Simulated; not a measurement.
# Ba on the In site in MgIn₂S₄: how the atoms around it move

Ba on the In site in MgIn₂S₄, a crystal with space group Fd3̄m: neutral, in a supercell of 56 atoms whose total spin moment was set to 1 μB. The atoms were relaxed with PBEsol.

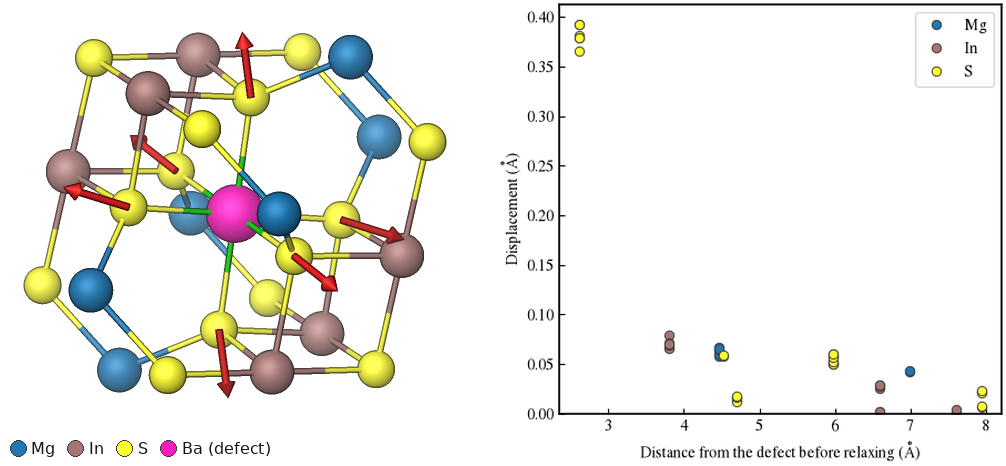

Left: the surroundings of the defect before relaxing, with arrows 4 times as long as the displacements. Right: how far each other atom moves.

The nearest neighbours of the Ba atom are six S. Their distance from it grows from 2.61 to 2.98 Å on average. The largest displacement of another atom is 0.39 Å; beyond 5.4 Å, half the shortest distance between a defect and its periodic image, no atom moves by more than 0.07 Å.

The run (relaxation of atoms, PBEsol, spin-polarised, BaMg8In15S32, 56 atoms, k-mesh 1×1×1, cutoff 420 eV) took 4.6 min on 4 threads of Arm Neoverse V1, shared host.
